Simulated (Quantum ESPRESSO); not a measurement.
# The crystal structure of LaOs₂

LaOs₂, cubic, space group Fd3̄m (No. 227), a = 7.753 Å. This is the relaxed structure, by PBE in Quantum ESPRESSO.

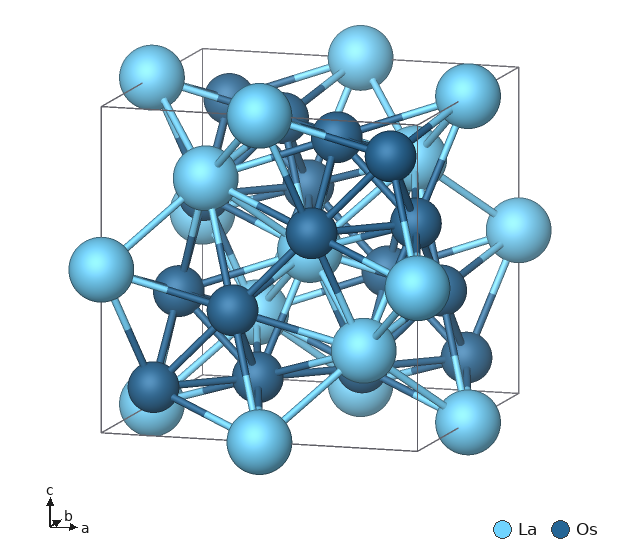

The frame is the conventional cell.

Each La has four La neighbours, 3.36 Å away, at the corners of a regular tetrahedron. Around each Os lie six La and six Os, at the corners of a distorted icosahedron, six at 2.74 Å and six at 3.21 Å.

The conventional cell holds 8 formula units in 466.1 Å³, which makes a density of 14.80 g/cm³.

Cost of the run (Quantum ESPRESSO's pw.x, cell relaxation, PBE, LaOs2, 6 atoms, k-mesh 6×6×6, cutoff 884.4 eV): 6.8 min of wall time on 4 MPI ranks of Arm Neoverse V2, shared host.

[This study's Quantum ESPRESSO runs used version 7.5.]
